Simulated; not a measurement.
# C₃H₉Cl₂InOSi: a spread of methods and bases

Aim: run C₃H₉Cl₂InOSi under a spread of inputs, and see what each costs and gives.

Computed with an electronic-structure code, Gaussian basis. Level: the settings change from run to run.

## 1. The relaxed structure

An earlier PBE0-D4 in a triple-zeta def2 set relaxation fixed the geometry. In takes a core potential in def2 sets; no spin-orbit term is included.

SMILES `C[Si](C)(C)[O][In]([Cl])[Cl]`, 17 atoms, charge 0, spin multiplicity 1.

Atoms are counted from 1 here; the program's logs count them from 0.

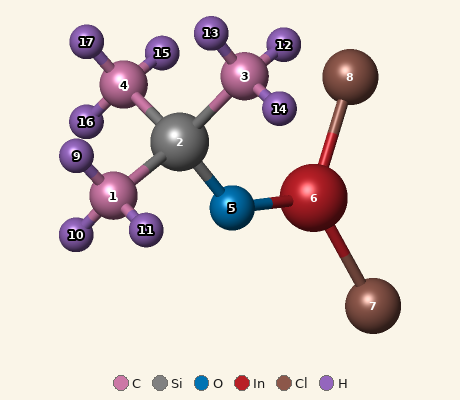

The geometry (carbon pink, silicon grey, oxygen blue, indium red, chlorine brown, hydrogen purple); atoms are numbered from 1 in the order of the file.

Geometry (Å):

| atom | x (Å) | y (Å) | z (Å) |
| --- | --- | --- | --- |
| C1 | -0.55474 | -2.14838 | -0.46382 |
| Si2 | -0.09269 | -0.40504 | 0.00709 |
| C3 | 1.61894 | -0.34984 | 0.75744 |
| C4 | -1.32936 | 0.30811 | 1.21439 |
| O5 | -0.11173 | 0.48095 | -1.39301 |
| In6 | 0.26294 | 2.35904 | -1.72841 |
| Cl7 | 0.12910 | 3.19672 | -3.85805 |
| Cl8 | 0.84293 | 3.74606 | 0.02104 |
| H9 | -0.56468 | -2.80124 | 0.41352 |
| H10 | -1.54757 | -2.17860 | -0.91929 |
| H11 | 0.15775 | -2.55928 | -1.18327 |
| H12 | 1.89862 | 0.67160 | 1.03287 |
| H13 | 1.66996 | -0.95819 | 1.66496 |
| H14 | 2.36825 | -0.73214 | 0.05888 |
| H15 | -1.06689 | 1.33355 | 1.49185 |
| H16 | -2.33632 | 0.31713 | 0.78833 |
| H17 | -1.36362 | -0.28074 | 2.13547 |

## 2. revPBE0/def2-TZVPD

Set apart from the defaults: atoms shaken by 0.08 Å, a grid of angular degree 23, a point charge of 1.00 e beside it, D3(BJ) with three-body dispersion.

File in.yaml:

```yaml
crystal:
  periodic: [false, false, false]
  atoms:
    - {symbol: C, position_ang: [-0.512524, -2.126886, -0.425566]}
    - {symbol: Si, position_ang: [-0.087334, -0.386902, -0.000929]}
    - {symbol: C, position_ang: [1.763418, -0.229193, 0.968898]}
    - {symbol: C, position_ang: [-1.398849, 0.284749, 1.271481]}
    - {symbol: O, position_ang: [0.091016, 0.502890, -1.378101]}
    - {symbol: In, position_ang: [0.249710, 2.250354, -1.726667]}
    - {symbol: Cl, position_ang: [0.201395, 2.965326, -3.960133]}
    - {symbol: Cl, position_ang: [0.826492, 3.747351, -0.006802]}
    - {symbol: H, position_ang: [-0.574052, -2.782953, 0.393477]}
    - {symbol: H, position_ang: [-1.574564, -2.073722, -0.989974]}
    - {symbol: H, position_ang: [0.170342, -2.574492, -1.285992]}
    - {symbol: H, position_ang: [1.952861, 0.737240, 0.881096]}
    - {symbol: H, position_ang: [1.797254, -0.766660, 1.618069]}
    - {symbol: H, position_ang: [2.277611, -0.779781, 0.033542]}
    - {symbol: H, position_ang: [-1.235576, 1.332369, 1.477156]}
    - {symbol: H, position_ang: [-2.329860, 0.286000, 0.766541]}
    - {symbol: H, position_ang: [-1.351543, -0.180336, 2.082120]}
basis:
  gaussian: {orbitals: def2-TZVPD, final_grid: {core_spheres: 8, valence_spheres: 7, degree: 23}, point_charges: [{charge: 1.00, position_ang: [6.583, 0.945, 0.460]}]}
hamiltonian: {xc: {name: revPBE0}, dispersion: d3bjatm}
output: {forces: true}
```

On the command line:

```bash
dft run in.yaml --threads 4 --pin off --events-out ev --progress --plain --max-ram 66560MiB --backend cuda --devices 0, --max-vram 37GiB
```

Output, shortened:

```text
Functional definition: revPBE0
  name "revPBE0"
  cite "Zhang & Yang, Phys. Rev. Lett. 80, 890 (1998) doi:10.1103/PhysRevLett.80.890"
  cite "Adamo & Barone, J. Chem. Phys. 110, 6158 (1999) doi:10.1063/1.478522"
  cite "Perdew, Burke & Ernzerhof, Phys. Rev. Lett. 77, 3865 (1996) doi:10.1103/PhysRevLett.77.3865"
[...]
2590 factors; their error is unknown
[...]
mean field -43399.82098168 eV, -1594.9140036216 hartree, gradient 6.1e-5 eV, S^2 0.000000; 0 other end points of the search recorded, 0 dependent functions left out
[...]
reference -43399.82106333 eV, -1594.9140066223 hartree; 52, 52 occupied and 371, 371 virtual orbitals, 2590 factors
Total energy: -43400.82022131 eV, -1594.9507250006 hartree
Atom 0 at    -0.512524    -2.126886    -0.425566 Å, force    -0.920055     0.128144    -4.683676 eV/Å
Atom 1 at    -0.087334    -0.386902    -0.000929 Å, force     1.211538     0.512079     2.638728 eV/Å
Atom 2 at     1.763418    -0.229193     0.968898 Å, force    -3.035184     4.734899   -18.177783 eV/Å
Atom 3 at    -1.398849     0.284749     1.271481 Å, force     1.376917     4.154286    -8.075742 eV/Å
Atom 4 at     0.091016     0.502890    -1.378101 Å, force    -0.733262    -5.090837     1.256837 eV/Å
Atom 5 at     0.249710     2.250354    -1.726667 Å, force     0.543846     5.618428    -1.562147 eV/Å
Atom 6 at     0.201395     2.965326    -3.960133 Å, force     0.021975    -0.117637     0.640161 eV/Å
Atom 7 at     0.826492     3.747351    -0.006802 Å, force    -0.058616    -0.275520    -0.311380 eV/Å
Atom 8 at    -0.574052    -2.782953     0.393477 Å, force    -0.117312    -0.946801     1.062070 eV/Å
Atom 9 at    -1.574564    -2.073722    -0.989974 Å, force     2.103262    -0.201353     1.445543 eV/Å
Atom 10 at     0.170342    -2.574492    -1.285992 Å, force    -1.120604     0.839853     1.933644 eV/Å
Atom 11 at     1.952861     0.737240     0.881096 Å, force     1.165909     4.271915     0.630283 eV/Å
Atom 12 at     1.797254    -0.766660     1.618069 Å, force     0.983099   -10.408440    14.345342 eV/Å
Atom 13 at     2.277611    -0.779781     0.033542 Å, force    -0.471204     1.138451     1.904148 eV/Å
Atom 14 at    -1.235576     1.332369     1.477156 Å, force     0.421110     0.516621     0.116074 eV/Å
Atom 15 at    -2.329860     0.286000     0.766541 Å, force    -1.355701    -0.484962    -0.172346 eV/Å
Atom 16 at    -1.351543    -0.180336     2.082120 Å, force     0.060656    -4.378733     6.986367 eV/Å
Dipole moment:    -0.672363    -0.435844     0.063260 e Å
```

Wall time 13 s (1 × H100 (card shared with other runs) with 4 threads of AMD EPYC 7R13, shared host); peak host memory 1.1 GiB.

Largest force 19.028 eV/Å, dipole 3.86 D.

## 3. RPBE/STO-3G

Set apart from the defaults: charge -1, multiplicity 2, a grid of angular degree 11, a point charge of 1.00 e beside it, D4 dispersion, relativity set to none, the search for lower states set to off.

File in.yaml:

```yaml
crystal:
  periodic: [false, false, false]
  atoms:
    - {symbol: C, position_ang: [-0.554739, -2.148384, -0.463823]}
    - {symbol: Si, position_ang: [-0.092690, -0.405043, 0.007088]}
    - {symbol: C, position_ang: [1.618936, -0.349840, 0.757436]}
    - {symbol: C, position_ang: [-1.329356, 0.308109, 1.214387]}
    - {symbol: O, position_ang: [-0.111729, 0.480952, -1.393008]}
    - {symbol: In, position_ang: [0.262940, 2.359036, -1.728408]}
    - {symbol: Cl, position_ang: [0.129105, 3.196721, -3.858051]}
    - {symbol: Cl, position_ang: [0.842933, 3.746061, 0.021039]}
    - {symbol: H, position_ang: [-0.564685, -2.801244, 0.413523]}
    - {symbol: H, position_ang: [-1.547573, -2.178600, -0.919288]}
    - {symbol: H, position_ang: [0.157751, -2.559284, -1.183267]}
    - {symbol: H, position_ang: [1.898624, 0.671604, 1.032870]}
    - {symbol: H, position_ang: [1.669959, -0.958192, 1.664963]}
    - {symbol: H, position_ang: [2.368249, -0.732139, 0.058881]}
    - {symbol: H, position_ang: [-1.066887, 1.333553, 1.491851]}
    - {symbol: H, position_ang: [-2.336317, 0.317126, 0.788334]}
    - {symbol: H, position_ang: [-1.363619, -0.280738, 2.135471]}
basis:
  gaussian: {orbitals: STO-3G, final_grid: {core_spheres: 5, valence_spheres: 4, degree: 11}, point_charges: [{charge: 1.00, position_ang: [5.780, 0.773, 0.012]}]}
total_charge: -1
magnetization: {spin_polarized: true, initial_magnetization: 1}
hamiltonian: {xc: {name: RPBE}, dispersion: d4, pseudopotentials: {relativity: none}}
scf: {lower_state_search: off}
output: {forces: true}
```

On the command line:

```bash
dft run in.yaml --threads 4 --pin off --events-out ev --progress --plain --max-ram 66560MiB --backend cpu
```

Output, shortened:

```text
Functional definition: RPBE
  name "RPBE"
  cite "Hammer, Hansen & Nørskov, Phys. Rev. B 59, 7413 (1999) doi:10.1103/PhysRevB.59.7413"
  cite "Perdew, Burke & Ernzerhof, Phys. Rev. Lett. 77, 3865 (1996) doi:10.1103/PhysRevLett.77.3865"
[...]
1079 factors; integrals over basis functions are off by at most 4.0e-5 eV
[...]
mean field -192486.70506553 eV, -7073.7559389836 hartree, gradient 3.3e-6 eV, S^2 0.755906; 0 other end points of the search recorded, 0 dependent functions left out
[...]
reference -192486.70514279 eV, -7073.7559418225 hartree; 67, 66 occupied and 16, 17 virtual orbitals, 1079 factors
Total energy: -192488.33791315 eV, -7073.8159450266 hartree
Atom 0 at    -0.554739    -2.148384    -0.463823 Å, force     0.108683    -0.425650     0.441054 eV/Å
Atom 1 at    -0.092690    -0.405043     0.007088 Å, force    -0.465407     1.612204    -1.438735 eV/Å
[...]
Atom 9 at    -1.547573    -2.178600    -0.919288 Å, force    -0.353889     0.071664    -0.157964 eV/Å
Atom 10 at     0.157751    -2.559284    -1.183267 Å, force     0.276806    -0.137399    -0.290194 eV/Å
Atom 11 at     1.898624     0.671604     1.032870 Å, force     0.091230     0.551718     0.122335 eV/Å
Atom 12 at     1.669959    -0.958192     1.664963 Å, force     0.124712    -0.245165     0.386251 eV/Å
Atom 13 at     2.368249    -0.732139     0.058881 Å, force     0.337884    -0.181639    -0.311845 eV/Å
Atom 14 at    -1.066887     1.333553     1.491851 Å, force     0.108897     0.526683     0.110189 eV/Å
Atom 15 at    -2.336317     0.317126     0.788334 Å, force    -0.375365     0.025301    -0.177714 eV/Å
Atom 16 at    -1.363619    -0.280738     2.135471 Å, force    -0.114992    -0.173993     0.427270 eV/Å
Dipole moment:    -0.448671    -1.049016     0.519178 e Å
Checks for a lower state left out: stability, starts, cluster_reference, orbital_swaps, neighbouring_geometries, increment
```

Wall time 1.7 s (4 threads of AMD EPYC 7R13, shared host).

Largest force 2.210 eV/Å, ⟨S²⟩ 0.756.

## 4. PBE-QIDH/def2-SVP

This run has atoms shaken by 0.03 Å, the search for lower states set to full.

File in.yaml:

```yaml
crystal:
  periodic: [false, false, false]
  atoms:
    - {symbol: C, position_ang: [-0.536804, -2.148241, -0.484383]}
    - {symbol: Si, position_ang: [-0.102543, -0.447237, 0.021182]}
    - {symbol: C, position_ang: [1.608756, -0.338490, 0.756387]}
    - {symbol: C, position_ang: [-1.378004, 0.246989, 1.250548]}
    - {symbol: O, position_ang: [-0.097801, 0.482354, -1.415301]}
    - {symbol: In, position_ang: [0.284355, 2.367837, -1.786301]}
    - {symbol: Cl, position_ang: [0.130207, 3.234678, -3.909163]}
    - {symbol: Cl, position_ang: [0.883420, 3.727758, 0.089945]}
    - {symbol: H, position_ang: [-0.525314, -2.773559, 0.372253]}
    - {symbol: H, position_ang: [-1.584757, -2.186387, -0.959976]}
    - {symbol: H, position_ang: [0.221116, -2.578865, -1.208615]}
    - {symbol: H, position_ang: [1.893427, 0.686698, 1.048144]}
    - {symbol: H, position_ang: [1.703088, -0.928675, 1.652242]}
    - {symbol: H, position_ang: [2.364869, -0.727758, 0.086318]}
    - {symbol: H, position_ang: [-1.038394, 1.317291, 1.473613]}
    - {symbol: H, position_ang: [-2.315082, 0.264341, 0.767658]}
    - {symbol: H, position_ang: [-1.359719, -0.249313, 2.120855]}
basis:
  gaussian: {orbitals: def2-SVP}
hamiltonian: {xc: {name: PBE-QIDH}}
scf: {lower_state_search: full}
output: {forces: true}
```

Same command.

Output, shortened:

```text
Functional definition: PBE-QIDH
  name "PBE-QIDH"
  cite "Brémond, Sancho-García, Pérez-Jiménez & Adamo, J. Chem. Phys. 141, 031101 (2014) doi:10.1063/1.4890314"
  cite "Perdew, Burke & Ernzerhof, Phys. Rev. Lett. 77, 3865 (1996) doi:10.1103/PhysRevLett.77.3865"
[...]
1853 factors; integrals over basis functions are off by at most 1.4e-3 eV
[...]
mean field -43346.18110659 eV, -1592.9427745702 hartree, gradient 3.7e-6 eV, S^2 0.000000; 0 other end points of the search recorded, 0 dependent functions left out
23 core orbitals not correlated: weight in the atoms' cores, before any rotation towards them, 1.000 or more for the frozen orbitals, at most 0.000 for the correlated occupied ones
reference -43346.18112415 eV, -1592.9427752157 hartree; 29, 29 occupied and 129, 129 virtual orbitals, 1853 factors
second order -32.77569359 eV of doubles, -0.00000000 eV of singles
[...]
Atom 7 at     0.883420     3.727758     0.089945 Å, force    -0.211817    -0.462928    -0.720999 eV/Å
Atom 8 at    -0.525314    -2.773559     0.372253 Å, force    -0.148884    -0.938394     1.125314 eV/Å
Atom 9 at    -1.584757    -2.186387    -0.959976 Å, force     1.580887    -0.002022     0.643882 eV/Å
Atom 10 at     0.221116    -2.578865    -1.208615 Å, force    -0.890874     0.515078     0.613901 eV/Å
Atom 11 at     1.893427     0.686698     1.048144 Å, force    -0.161548    -0.114197    -0.216146 eV/Å
Atom 12 at     1.703088    -0.928675     1.652242 Å, force    -0.097223    -0.456651     0.704275 eV/Å
Atom 13 at     2.364869    -0.727758     0.086318 Å, force     0.316007    -0.061626    -0.485826 eV/Å
Atom 14 at    -1.038394     1.317291     1.473613 Å, force    -0.605861    -1.239385    -0.292944 eV/Å
Atom 15 at    -2.315082     0.264341     0.767658 Å, force    -1.581180     0.028842    -0.371828 eV/Å
Atom 16 at    -1.359719    -0.249313     2.120855 Å, force    -0.251518    -2.239609     3.658934 eV/Å
Dipole moment:    -0.022547    -0.318280     0.118156 e Å
```

It took 13 s on 4 threads of AMD EPYC 7R13, shared host.

Largest force 5.547 eV/Å, dipole 1.63 D.

## 5. B97M-V/def2-TZVP

Options: charge +1, multiplicity 2, restricted open-shell orbitals, coordinates scaled by 1.12, high accuracy.

File in.yaml:

```yaml
crystal:
  periodic: [false, false, false]
  atoms:
    - {symbol: C, position_ang: [-0.621307, -2.406190, -0.519481]}
    - {symbol: Si, position_ang: [-0.103813, -0.453648, 0.007939]}
    - {symbol: C, position_ang: [1.813208, -0.391821, 0.848329]}
    - {symbol: C, position_ang: [-1.488879, 0.345083, 1.360113]}
    - {symbol: O, position_ang: [-0.125137, 0.538666, -1.560169]}
    - {symbol: In, position_ang: [0.294493, 2.642121, -1.935817]}
    - {symbol: Cl, position_ang: [0.144598, 3.580327, -4.321017]}
    - {symbol: Cl, position_ang: [0.944085, 4.195588, 0.023564]}
    - {symbol: H, position_ang: [-0.632447, -3.137393, 0.463146]}
    - {symbol: H, position_ang: [-1.733282, -2.440032, -1.029602]}
    - {symbol: H, position_ang: [0.176681, -2.866399, -1.325259]}
    - {symbol: H, position_ang: [2.126459, 0.752196, 1.156814]}
    - {symbol: H, position_ang: [1.870354, -1.073175, 1.864758]}
    - {symbol: H, position_ang: [2.652439, -0.819995, 0.065946]}
    - {symbol: H, position_ang: [-1.194914, 1.493579, 1.670873]}
    - {symbol: H, position_ang: [-2.616675, 0.355181, 0.882935]}
    - {symbol: H, position_ang: [-1.527254, -0.314427, 2.391728]}
basis:
  gaussian: {orbitals: def2-TZVP}
total_charge: 1
magnetization: {spin_polarized: false, initial_magnetization: 1}
hamiltonian: {xc: {name: B97M-V}}
accuracy: high
```

On the command line:

```bash
dft run in.yaml --threads 4 --pin off --events-out ev --progress --plain --max-ram 66560MiB --backend cuda --devices 0, --max-vram 37GiB
```

Output, shortened:

```text
Functional definition: B97M-V
  name "B97M-V"
  cite "Mardirossian & Head-Gordon, J. Chem. Phys. 142, 074111 (2015) doi:10.1063/1.4907719"
  cite "Becke, J. Chem. Phys. 107, 8554 (1997) doi:10.1063/1.475007"
  cite "Vydrov & Van Voorhis, J. Chem. Phys. 133, 244103 (2010) doi:10.1063/1.3521275"
  # Of w^i u^j: cxij and so on, Table III.
[...]
  gx(w, u) = cx00 + cx01*u + cx02*u^2 + (cx10 + cx11*u)*w
  gss(w, u) = css00 + css02*u^2 + css10*w + (css32*w^3 + css42*w^4)*u^2
  gos(w, u) = cos00 + cos01*u + cos03*u^3 + cos10*w + cos32*w^3*u^2
[...]
      + integral(e_c_pw_mod_opposite_spin*gos(b97_w_opposite, b97_u_opposite)) + vv10(b, c)
6305 factors; integrals over basis functions are off by at most 1.7e-7 eV
[...]
mean field -43387.62791066 eV, -1594.4659165265 hartree, gradient 2.4e-8 eV, S^2 0.750000; 12 other end points of the search recorded, 0 dependent functions left out
reference -43387.62792132 eV, -1594.4659169181 hartree; 52, 51 occupied and 287, 288 virtual orbitals, 6305 factors
Total energy: -43387.62792132 eV, -1594.4659169181 hartree
```

Wall time 3.4 min (1 × H100 (card shared with other runs) with 4 threads of AMD EPYC 7R13, shared host); peak host memory 2.8 GiB.

## 6. r2SCANh/ANO-RCC-VTZP

Set apart from the defaults: coordinates scaled by 1.12, a point charge of 2.00 e beside it.

in.yaml: that of step 5 with these lines changed.

```diff
@@ -21,6 +21,3 @@
 basis:
-  gaussian: {orbitals: def2-TZVP}
-total_charge: 1
-magnetization: {spin_polarized: false, initial_magnetization: 1}
-hamiltonian: {xc: {name: B97M-V}}
-accuracy: high
+  gaussian: {orbitals: ANO-RCC-VTZP, point_charges: [{charge: 2.00, position_ang: [7.012, -0.354, 0.672]}]}
+hamiltonian: {xc: {name: r2SCANh}}
```

The command is unchanged.

Output, shortened:

```text
Functional definition: r2SCANh
  name "r2SCANh"
  cite "Bursch, Neugebauer, Ehlert & Grimme, J. Chem. Phys. 156, 134105 (2022) doi:10.1063/5.0086040"
  cite "Furness, Kaplan, Ning, Perdew & Sun, J. Phys. Chem. Lett. 11, 8208 (2020) doi:10.1021/acs.jpclett.0c02405"
  cite "Furness, Kaplan, Ning, Perdew & Sun, J. Phys. Chem. Lett. 11, 9248 (2020) doi:10.1021/acs.jpclett.0c03077"
  parent r2scan
[...]
3043 factors; their error is unknown
[...]
mean field -198351.60519395 eV, -7289.2870433306 hartree, gradient 2.4e-5 eV, S^2 0.000000; 0 other end points of the search recorded, 0 dependent functions left out
reference -198351.60522684 eV, -7289.2870445396 hartree; 66, 66 occupied and 350, 350 virtual orbitals, 3043 factors
Total energy: -198351.60522684 eV, -7289.2870445396 hartree
Relativity: scalar
```

Run time: 12 s. Hardware: 1 × H100 (card shared with other runs) with 4 threads of AMD EPYC 7R13, shared host; peak host memory 1.2 GiB.

## 7. B2GP-PLYP/STO-3G

Set apart from the defaults: a point charge of 0.50 e beside it.

File in.yaml:

```yaml
crystal:
  periodic: [false, false, false]
  atoms:
    - {symbol: C, position_ang: [-0.554739, -2.148384, -0.463823]}
    - {symbol: Si, position_ang: [-0.092690, -0.405043, 0.007088]}
    - {symbol: C, position_ang: [1.618936, -0.349840, 0.757436]}
    - {symbol: C, position_ang: [-1.329356, 0.308109, 1.214387]}
    - {symbol: O, position_ang: [-0.111729, 0.480952, -1.393008]}
    - {symbol: In, position_ang: [0.262940, 2.359036, -1.728408]}
    - {symbol: Cl, position_ang: [0.129105, 3.196721, -3.858051]}
    - {symbol: Cl, position_ang: [0.842933, 3.746061, 0.021039]}
    - {symbol: H, position_ang: [-0.564685, -2.801244, 0.413523]}
    - {symbol: H, position_ang: [-1.547573, -2.178600, -0.919288]}
    - {symbol: H, position_ang: [0.157751, -2.559284, -1.183267]}
    - {symbol: H, position_ang: [1.898624, 0.671604, 1.032870]}
    - {symbol: H, position_ang: [1.669959, -0.958192, 1.664963]}
    - {symbol: H, position_ang: [2.368249, -0.732139, 0.058881]}
    - {symbol: H, position_ang: [-1.066887, 1.333553, 1.491851]}
    - {symbol: H, position_ang: [-2.336317, 0.317126, 0.788334]}
    - {symbol: H, position_ang: [-1.363619, -0.280738, 2.135471]}
basis:
  gaussian: {orbitals: STO-3G, point_charges: [{charge: 0.50, position_ang: [5.699, -0.191, -0.321]}]}
hamiltonian: {xc: {name: B2GP-PLYP}}
output: {forces: true}
```

On the command line:

```bash
dft run in.yaml --threads 4 --pin off --events-out ev --progress --plain --max-ram 66560MiB --backend cpu
```

Output, shortened:

```text
Functional definition: B2GP-PLYP
  name "B2GP-PLYP"
  cite "Karton, Tarnopolsky, Lamère, Schatz & Martin, J. Phys. Chem. A 112, 12868 (2008) doi:10.1021/jp801805p"
  cite "Becke, Phys. Rev. A 38, 3098 (1988) doi:10.1103/PhysRevA.38.3098"
  cite "Lee, Yang & Parr, Phys. Rev. B 37, 785 (1988) doi:10.1103/PhysRevB.37.785"
[...]
1076 factors; integrals over basis functions are off by at most 4.4e-5 eV
[...]
mean field -192450.80827079 eV, -7072.4367561086 hartree, gradient 6.3e-6 eV, S^2 0.000000; 0 other end points of the search recorded, 0 dependent functions left out
37 core orbitals not correlated: weight in the atoms' cores, before any rotation towards them, 0.999 or more for the frozen orbitals, at most 0.000 for the correlated occupied ones
reference -192450.80840637 eV, -7072.4367610911 hartree; 29, 29 occupied and 17, 17 virtual orbitals, 1076 factors
[...]
Atom 7 at     0.842933     3.746061     0.021039 Å, force    -0.081948    -0.359644    -0.495025 eV/Å
Atom 8 at    -0.564685    -2.801244     0.413523 Å, force    -0.019081    -0.068036     0.013562 eV/Å
Atom 9 at    -1.547573    -2.178600    -0.919288 Å, force    -0.064703    -0.055901    -0.030226 eV/Å
Atom 10 at     0.157751    -2.559284    -1.183267 Å, force     0.012836    -0.110129    -0.060542 eV/Å
Atom 11 at     1.898624     0.671604     1.032870 Å, force     0.050522     0.058677     0.017859 eV/Å
Atom 12 at     1.669959    -0.958192     1.664963 Å, force     0.027142    -0.035080     0.032409 eV/Å
Atom 13 at     2.368249    -0.732139     0.058881 Å, force     0.090331    -0.028966    -0.024265 eV/Å
Atom 14 at    -1.066887     1.333553     1.491851 Å, force    -0.038902     0.070781     0.025121 eV/Å
Atom 15 at    -2.336317     0.317126     0.788334 Å, force    -0.072184     0.025952     0.010965 eV/Å
Atom 16 at    -1.363619    -0.280738     2.135471 Å, force    -0.037114    -0.020199     0.044421 eV/Å
Dipole moment:    -0.198724    -0.659557     0.224486 e Å
```

Run time: 4.6 s. Hardware: 4 threads of AMD EPYC 7R13, shared host.

Largest force 3.133 eV/Å, dipole 3.48 D.

(Continued in part 2 of 2.)
